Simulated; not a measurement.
## MgO: 6 runs along one coordinate

System: MgO (Cmc2₁, 8 atoms in the cell).
Method: DFT PBEsol, scalar-relativistic, plane waves, PAW, PAW set soft_1, no spin polarisation.

The 6 runs differ only in the geometry, by a shift of atoms along one path in a fixed cell. The shift s is measured from run 4: O6 moves along the Cartesian direction (0.00, 1.00, 0.00), and Mg1, Mg2, Mg3, Mg4, O5, O7 and O8 with it in fixed proportion. The structure derives from a Materials Project entry.

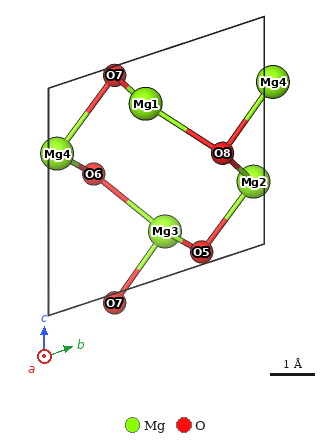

Figure 1. The structure of run 4 (ball-and-stick view of the cell of the calculation, along the a axis; atoms are numbered from 1 in the order of the input). An atom can appear more than once, as a periodic image.

**Input of run 4**
```yaml
crystal:
  lattice:
    - [3.4947663887, 0.0, 0.0]
    - [1.7473831944, -3.0265564729, -4.1947132255]
    - [1.7473831943, 3.0265564729, -4.1947132255]
  atoms:
    - { symbol: Mg, position: [0.8802570214, 0.44979372, 0.7896922372] }
    - { symbol: Mg, position: [0.3802570214, 0.94979372, 0.2896922372] }
    - { symbol: Mg, position: [0.1302570214, 0.5396922372, 0.19979372] }
    - { symbol: Mg, position: [0.6302570214, 0.0396922372, 0.69979372] }
    - { symbol: O, position: [0.6170137568, 0.7095462022, 0.0564262843] }
    - { symbol: O, position: [0.1170137568, 0.2095462022, 0.5564262843] }
    - { symbol: O, position: [0.3670137568, 0.3064262843, 0.9595462022] }
    - { symbol: O, position: [0.8670137568, 0.8064262843, 0.4595462022] }
basis:
  ecutwfc: 520.0
kpoints:
  mp_grid: { grid: [8, 8, 8] }
hamiltonian:
  xc: pbesol
  pseudopotentials: { kind: paw, paw: { folder: soft_1 } }
scf:
  occupations: { method: gaussian, width: 0.05 }
output:
  forces: true
  stress: true
  eigenvalues: true
```

Command:
```bash
dft run input.yaml --threads 2 --pin off --max-ram 4096MiB --backend cpu --events-out ev --progress --plain --runs-dir out
```

Lattice vectors (Å) and fractional positions of run 4:
```
   3.494766    0.000000    0.000000
   1.747383   -3.026556   -4.194713
   1.747383    3.026556   -4.194713
Mg  0.880257  0.449794  0.789692
Mg  0.380257  0.949794  0.289692
Mg  0.130257  0.539692  0.199794
Mg  0.630257  0.039692  0.699794
O   0.617014  0.709546  0.056426
O   0.117014  0.209546  0.556426
O   0.367014  0.306426  0.959546
O   0.867014  0.806426  0.459546
```

Run 3 differs from it as follows:
```diff
-    - { symbol: Mg, position: [0.8802570214, 0.44979372, 0.7896922372] }
-    - { symbol: Mg, position: [0.3802570214, 0.94979372, 0.2896922372] }
-    - { symbol: Mg, position: [0.1302570214, 0.5396922372, 0.19979372] }
-    - { symbol: Mg, position: [0.6302570214, 0.0396922372, 0.69979372] }
-    - { symbol: O, position: [0.6170137568, 0.7095462022, 0.0564262843] }
-    - { symbol: O, position: [0.1170137568, 0.2095462022, 0.5564262843] }
-    - { symbol: O, position: [0.3670137568, 0.3064262843, 0.9595462022] }
-    - { symbol: O, position: [0.8670137568, 0.8064262843, 0.4595462022] }
+    - { symbol: Mg, position: [0.8802570214, 0.4530763119, 0.7864096453] }
+    - { symbol: Mg, position: [0.3802570214, 0.9530763119, 0.2864096453] }
+    - { symbol: Mg, position: [0.1302570214, 0.5364096453, 0.2030763119] }
+    - { symbol: Mg, position: [0.6302570214, 0.0364096453, 0.7030763119] }
+    - { symbol: O, position: [0.6170137568, 0.7163195765, 0.0496529099] }
+    - { symbol: O, position: [0.1170137568, 0.2163195765, 0.5496529099] }
+    - { symbol: O, position: [0.3670137568, 0.2996529099, 0.9663195765] }
+    - { symbol: O, position: [0.8670137568, 0.7996529099, 0.4663195765] }
```

**Results, with one run withheld**

```csv
run,shift s of O6 (Å),"free energy per atom, from the lowest run given (meV)",pressure (GPa),gap on the mesh (eV),force along the path (eV/Å)
1,−0.1640,86.25,4.77,3.21,13.842
2,−0.0820,1.24,1.35,3.29,3.572
3,−0.0410,?,?,?,?
4,0.0000,0.00,1.31,3.29,−2.845
5,0.0410,20.63,2.21,3.26,−5.118
6,0.0820,51.67,3.60,3.21,−6.924
```

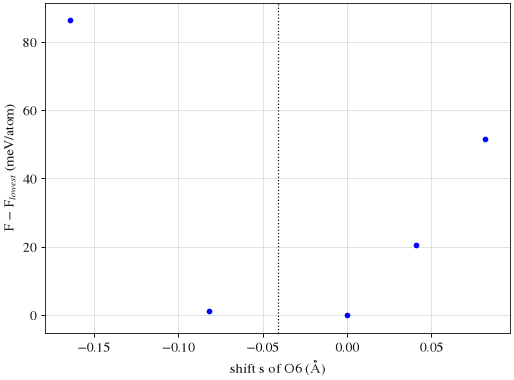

Figure 2. Free energy per atom of the runs given; the dotted line marks run 3.

Fit the runs given and predict run 3.

A cubic polynomial in the coordinate, fitted to the 5 runs given, misses them by at most 0.25 meV per atom. With x = s + 0.0246, it reads F = −6.7378 + 155.75 x + 4638.2 x² − 9063.6 x³ (meV per atom). At run 3 it gives −8.00 meV per atom, and the run itself gives −7.56. The slope of the fit gives a force −dF/ds of 0.030 eV/Å along the path (summed over the atoms that move), and the printed forces give 0.000 eV/Å. The fit has its minimum at s = −0.0406 Å. The gap on the mesh lies between 3.21 eV (run 1) and 3.30 eV (run 3); run 3 has 3.30 eV. These are gaps of this functional on this mesh, which can miss the band edges; they aren't the measured gap.

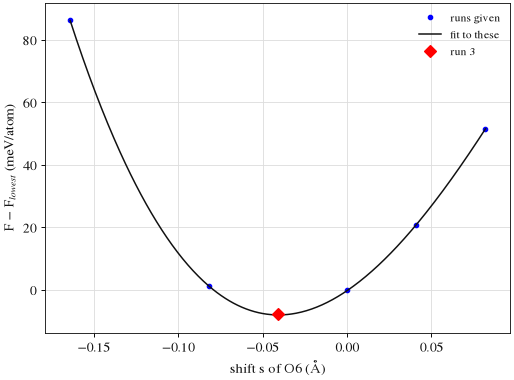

Figure 3. The fit and the withheld run.

**Output, shortened to warnings, some set-up lines, iterations and results (run 3)**
```
Warning: [file] the record states the generating functional pbe (its physics header spells it `PBE`), which answers neither for hamiltonian.xc's functional nor for the pbesol family's — results may be inconsistent (PPs are generated against a specific XC)
Warning: [file] the record states the generating functional pbe (its physics header spells it `PBE`), which answers neither for hamiltonian.xc's functional nor for the pbesol family's — results may be inconsistent (PPs are generated against a specific XC)
Basis set: ecut = 520 eV, 2371 PW (Γ), exchange–correlation on 54×90×90 points (8 copies of the dense FFT grid, shifted against one another)
Symmetry: 8 space group operations
k-points: 95 of 512 (time reversal used)
Initial density: superposition of atomic densities (chi_scale 0.1, normalization cell, long waves kept (reshape's long-wave potential 0.00 eV rms))
[...]
SCF iter   1: F=—  HF=-9903.418248 eV  |F-HF|=—  |Δ(HF+E_count)|=         —  Δρ=6.77e-2  dr2=3.05e0  ethr=3.10e-3  ⟨swp⟩=6.9  Hψ=17058  notcnv=0  defer=14
SCF iter   2: F=—  HF=-9902.940550 eV  |F-HF|=—  |Δ(HF+E_count)|=   4.78e-1  Δρ=3.53e-2  dr2=1.00e0  ethr=3.10e-3  ⟨swp⟩=2.0  Hψ=7222  notcnv=0  defer=321
SCF iter   3: F=—  HF=-9902.858935 eV  |F-HF|=—  |Δ(HF+E_count)|=   8.16e-2  Δρ=5.71e-3  dr2=4.85e-2  ethr=1.57e-3  ⟨swp⟩=3.1  Hψ=6580  notcnv=0  defer=321
SCF iter   4: F=—  HF=-9902.857879 eV  |F-HF|=—  |Δ(HF+E_count)|=   1.06e-3  Δρ=2.20e-3  dr2=3.22e-3  ethr=7.58e-5  ⟨swp⟩=2.2  Hψ=5273  notcnv=0  defer=321
SCF iter   5: F=—  HF=-9902.859435 eV  |F-HF|=—  |Δ(HF+E_count)|=   1.56e-3  Δρ=1.62e-3  dr2=1.71e-3  ethr=5.04e-6  ⟨swp⟩=2.0  Hψ=5339  notcnv=0  defer=226
SCF iter   6: F=—  HF=-9902.859221 eV  |F-HF|=—  |Δ(HF+E_count)|=   2.14e-4  Δρ=1.40e-4  dr2=9.42e-6  ethr=2.67e-6  ⟨swp⟩=2.0  Hψ=4904  notcnv=0  defer=226
SCF iter   7: F=—  HF=-9902.859248 eV  |F-HF|=—  |Δ(HF+E_count)|=   2.68e-5  Δρ=1.91e-5  dr2=1.47e-7  ethr=1.47e-8  ⟨swp⟩=2.0  Hψ=5272  notcnv=0  defer=226
SCF iter   8: F=-9902.859248 eV  HF=-9902.859248 eV  |F-HF|=7.31e-10  |Δ(HF+E_count)|=   1.49e-7  Δρ=3.37e-6  dr2=7.53e-9  ethr=1.56e-10  ⟨swp⟩=10.7  Hψ=17469  notcnv=0
SCF 1 converged in 8 iterations: F = -9902.859248 eV  dr2 = 7.53e-9
SCF converged after 8 iterations
Free energy (F): -9902.859248 eV
Harris-Foulkes:  -9902.859248 eV  (|F-HF|=7.31e-10)
Internal energy: -9902.859248 eV  (E = F + TS)
E sigma→0 (E₀):  -9902.859248 eV
Fermi energy:    7.546544 eV
--- Per-component energies (eV) ---
  E_band       = -1300.219148
  E_kinetic    = 967.728805
  E_local      = -7679.719836  (includes V_loc(G=0)·N_el)
  E_nonlocal   = 991.549454
  E_hartree    = 2633.261605
  E_xc         = -395.578551
  E_vxc        = -509.398466  (∫ρ·V_xc dr)
  E_paw        = -1784.800482  (= ΣΔE_a)
  E_vpaw       = -336.906115  (= ΣTr[D̂ρ^β])
  E_aug_tail   = 0.000867  (compensation charges beyond the density's cutoff)
  E_ewald      = -4635.677710
  E_core_change = 0.376601  (= ΣΔE_core)
  E_smearing   = -0.000000  (= −TS)
  E_closure    = -0.000000  (closes the sum)
  Σ components = -9902.859248   (vs F -9902.859248, Δ=0.00e0)
--- Forces (eV/Å), atoms counted from 1 ---
  atom   1  Mg     0.00000000     0.00000323    -0.60430641
  atom   2  Mg     0.00000000     0.00000323    -0.60430641
  atom   3  Mg     0.00000000    -0.00000323    -0.60430641
  atom   4  Mg     0.00000000    -0.00000323    -0.60430641
  atom   5  O     -0.00000000     0.00000278     0.60429593
  atom   6  O     -0.00000000     0.00000278     0.60429593
  atom   7  O     -0.00000000    -0.00000278     0.60429593
  atom   8  O     -0.00000000    -0.00000278     0.60429593
  max |Σ_I F_I| component: 4.19e-5 eV/Å
--- Stress (GPa, compression-positive) ---
       -0.410082       0.000000      -0.000000
        0.000000      -0.410077      -0.000000
       -0.000000      -0.000000       3.759494
  P = ⅓ Tr σ = 0.9798 GPa (9.798 kbar)
```

Warnings of the run: the PAW datasets were made with another functional.

Timing: 6 timed runs behind this (PBEsol single point; inputs of 8 atoms) took 35 to 41 s of wall time each (median 35 s), on 2 threads of Arm Neoverse N1. The hosts were shared with other jobs. The program was a development build.
